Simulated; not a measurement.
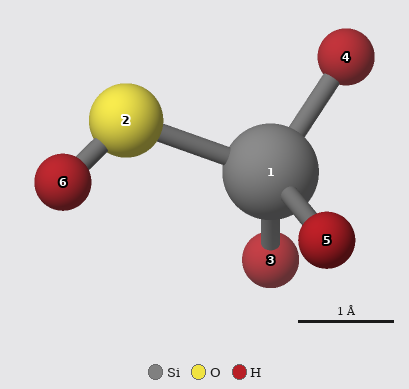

*The input geometry (ball-and-stick view, seen at a tilt; atoms are numbered from 1 in the order of the input).*

Bond lengths as drawn: H–O 0.96 Å, H–Si 1.48 to 1.49 Å and O–Si 1.65 Å.

# Geometry relaxation of SiH4O

System: SiH4O.
Method: RKS PBE0-D4/def2-TZVP.

Figures and captions count atoms from 1; the log counts them from 0 in places.

**Input**
```yaml
crystal:
  periodic: [false, false, false]
  atoms:
    - {symbol: Si, position_ang: [0.043376, -0.072438, 0.682510]}
    - {symbol: O, position_ang: [0.211986, -0.146238, 2.321379]}
    - {symbol: H, position_ang: [1.366312, -0.070548, 0.000113]}
    - {symbol: H, position_ang: [-0.723237, -1.280562, 0.304575]}
    - {symbol: H, position_ang: [-0.692917, 1.152721, 0.266975]}
    - {symbol: H, position_ang: [0.688941, 0.562194, 2.754230]}
basis:
  gaussian: {orbitals: def2-TZVP}
hamiltonian: {xc: pbe0, dispersion: d4}
relax: {f_tol: 0.005, max_steps: 200}
```

Machine: 4 threads of Intel Xeon @ 2.50GHz, 15 GiB of memory available, shared host.

Launched with:
```bash
dft run in.yaml --threads 4 --pin off --events-out ev --progress --plain --max-ram 9574MiB
```

**What the program printed**
```
Functional definition: PBE0
  name "PBE0"
  cite "Adamo & Barone, J. Chem. Phys. 110, 6158 (1999) doi:10.1063/1.478522"
  cite "Perdew, Burke & Ernzerhof, Phys. Rev. Lett. 77, 3865 (1996) doi:10.1103/PhysRevLett.77.3865"
  parent pbe
  parameter a = 0.25
  parameter kappa = 0.804
  parameter beta = 0.06672455060314922
  exchange = (1 - a)*pbe_x(kappa = kappa, mu = beta*pi^2/3) + a*exact_x
  correlation = pbe_c(beta = beta)
595 factors; their error is unknown
mean field evaluation 1: about -9982.2113 eV, gradient 5.0e1 eV
mean field evaluation 2: about -9974.4814 eV, gradient 8.2e1 eV
mean field evaluation 4: about -9986.1924 eV, gradient 1.1e0 eV
mean field evaluation 8: about -9986.2330 eV, gradient 1.8e-1 eV
mean field -9986.23305192 eV, -366.9872957463 hartree, gradient 4.1e-5 eV, S^2 0.000000; 0 other end points of the search recorded, 0 dependent functions left out
the calculation of the forces begins
reference -9986.23307730 eV, -366.9872966790 hartree; 13, 13 occupied and 79, 79 virtual orbitals, 595 factors
relax step   1: F+E_penalty+E_count = -9986.28604648 eV  Δ(F+E_penalty+E_count) = +0.000e0 eV  max|allowed force component| = 9.112e-2 eV/Å  Δτ_max = 0.0000 Å  (23 SCF iters, accepted)
these checks for a lower state are left out or cut short: starts, cluster_reference, orbital_swaps, neighbouring_geometries, increment
595 factors; their error is unknown
mean field evaluation 16: about -9986.1953 eV, gradient 2.2e-1 eV
mean field -9986.23327761 eV, -366.9873040401 hartree, gradient 1.0e-5 eV, S^2 0.000000; 0 other end points of the search recorded, 0 dependent functions left out
the calculation of the forces begins
reference -9986.23330299 eV, -366.9873049728 hartree; 13, 13 occupied and 79, 79 virtual orbitals, 595 factors
relax step   2: F+E_penalty+E_count = -9986.28627154 eV  Δ(F+E_penalty+E_count) = -2.251e-4 eV  max|allowed force component| = 3.359e-2 eV/Å  Δτ_max = 0.0036 Å  (20 SCF iters, accepted)
these checks for a lower state are left out or cut short: starts, cluster_reference, orbital_swaps, neighbouring_geometries, increment
595 factors; their error is unknown
mean field -9986.23328736 eV, -366.9873043984 hartree, gradient 6.5e-5 eV, S^2 0.000000; 0 other end points of the search recorded, 0 dependent functions left out
the calculation of the forces begins
reference -9986.23331273 eV, -366.9873053308 hartree; 13, 13 occupied and 79, 79 virtual orbitals, 595 factors
relax step   3: F+E_penalty+E_count = -9986.28628524 eV  Δ(F+E_penalty+E_count) = -1.371e-5 eV  max|allowed force component| = 8.786e-3 eV/Å  Δτ_max = 0.0005 Å  (17 SCF iters, accepted)
these checks for a lower state are left out or cut short: starts, cluster_reference, orbital_swaps, neighbouring_geometries, increment
595 factors; their error is unknown
mean field -9986.23328828 eV, -366.9873044324 hartree, gradient 3.3e-5 eV, S^2 0.000000; 0 other end points of the search recorded, 0 dependent functions left out
the calculation of the forces begins
reference -9986.23331365 eV, -366.9873053647 hartree; 13, 13 occupied and 79, 79 virtual orbitals, 595 factors
relax step   4: F+E_penalty+E_count = -9986.28628715 eV  Δ(F+E_penalty+E_count) = -1.908e-6 eV  max|allowed force component| = 1.193e-3 eV/Å  Δτ_max = 0.0004 Å  (17 SCF iters, accepted)
595 factors; their error is unknown
mean field evaluation 32: about -9982.2201 eV, gradient 5.0e1 eV
```

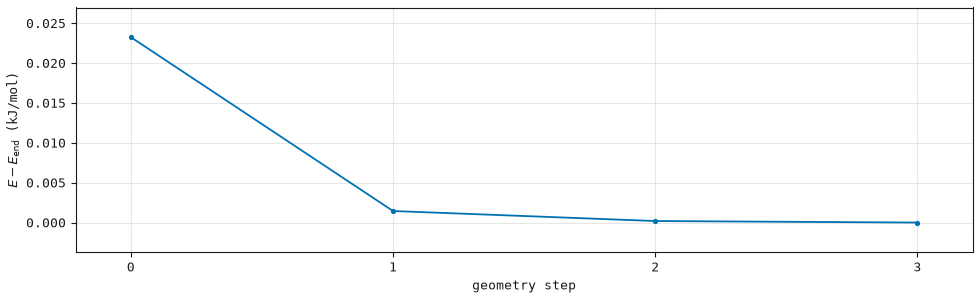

*Progress of the relaxation, step by step (the first geometry is step 0 here and step 1 in the log).*

The energy falls by 0.02 kJ/mol in 3 geometry steps. Largest force component: 0.091 eV/Å at the start, 0.0012 eV/Å at the end. No atom moves by more than 0.005 Å after the best rigid fit.

```
mean field -9986.23328828 eV, -366.9873044324 hartree, gradient 3.3e-5 eV, S^2 0.000000; 1 other end points of the search recorded, 0 dependent functions left out
the calculation of the forces begins
reference -9986.23331365 eV, -366.9873053647 hartree; 13, 13 occupied and 79, 79 virtual orbitals, 595 factors
Total energy: -9986.28631252 eV, -366.9892530371 hartree
Atom 0 at     0.044014    -0.072191     0.686127 Å, force     0.000174     0.000214     0.000169 eV/Å
Atom 1 at     0.212367    -0.146077     2.323686 Å, force     0.000702     0.001193    -0.000009 eV/Å
Atom 2 at     1.364088    -0.070906    -0.002609 Å, force     0.000387    -0.000443    -0.000056 eV/Å
Atom 3 at    -0.722649    -1.278961     0.301867 Å, force    -0.000109    -0.000126    -0.000162 eV/Å
Atom 4 at    -0.692714     1.150907     0.263967 Å, force    -0.000580     0.000120     0.000075 eV/Å
Atom 5 at     0.689355     0.562357     2.756745 Å, force    -0.000574    -0.000957    -0.000018 eV/Å
Dipole moment:     0.145954     0.240498     0.023794 e Å
```

**Trajectory as extended XYZ (Å, eV, eV/Å), 4 frames, from step=1 to step=4**
```
6
Properties=species:S:1:pos:R:3:forces:R:3 step=1 energy=-9986.28605
Si    0.0434   -0.0724    0.6825    0.0167   0.0075   0.0911
O     0.2120   -0.1462    2.3214   -0.0068  -0.0058  -0.0249
H     1.3663   -0.0705    0.0001   -0.0051  -0.0017  -0.0220
H    -0.7232   -1.2806    0.3046   -0.0036  -0.0011  -0.0220
H    -0.6929    1.1527    0.2670   -0.0035  -0.0027  -0.0222
H     0.6889    0.5622    2.7542    0.0023   0.0038   0.0000
6
Properties=species:S:1:pos:R:3:forces:R:3 step=2 energy=-9986.28627
Si    0.0440   -0.0720    0.6856    0.0033  -0.0017   0.0336
O     0.2124   -0.1462    2.3241   -0.0038  -0.0001  -0.0290
H     1.3642   -0.0711   -0.0027    0.0014   0.0007  -0.0015
H    -0.7226   -1.2788    0.3020   -0.0018  -0.0025  -0.0022
H    -0.6930    1.1509    0.2639   -0.0004   0.0018  -0.0013
H     0.6894    0.5623    2.7570    0.0012   0.0020   0.0005
6
Properties=species:S:1:pos:R:3:forces:R:3 step=3 energy=-9986.28629
Si    0.0441   -0.0720    0.6858    0.0001  -0.0018   0.0088
O     0.2123   -0.1462    2.3236    0.0020   0.0039  -0.0024
H     1.3642   -0.0711   -0.0026    0.0013   0.0006  -0.0016
H    -0.7225   -1.2788    0.3022   -0.0015  -0.0020  -0.0026
H    -0.6929    1.1509    0.2641   -0.0003   0.0016  -0.0014
H     0.6893    0.5623    2.7567   -0.0015  -0.0024  -0.0008
6
Properties=species:S:1:pos:R:3:forces:R:3 step=4 energy=-9986.28629
Si    0.0440   -0.0722    0.6861    0.0002   0.0002   0.0002
O     0.2124   -0.1461    2.3237    0.0007   0.0012   0.0000
H     1.3641   -0.0709   -0.0026    0.0004  -0.0004  -0.0001
H    -0.7226   -1.2790    0.3019   -0.0001  -0.0001  -0.0002
H    -0.6927    1.1509    0.2640   -0.0006   0.0001   0.0001
H     0.6894    0.5624    2.7567   -0.0006  -0.0010   0.0000
```

**Results in brief**

| quantity | value |
| --- | --- |
| outcome | converged |
| total energy | −9986.2863 eV |
| mean-field energy | −9986.2333 eV |
| dispersion energy | −0.0530 eV |
| SCF solution under orbital rotations | stable |
| largest force (length of the vector) at the end | 0.001 eV/Å |
| dipole moment | 1.36 D |
| wall time | 2.4 s (CPU time 7.8 s) |
| peak memory | 0.49 GiB |
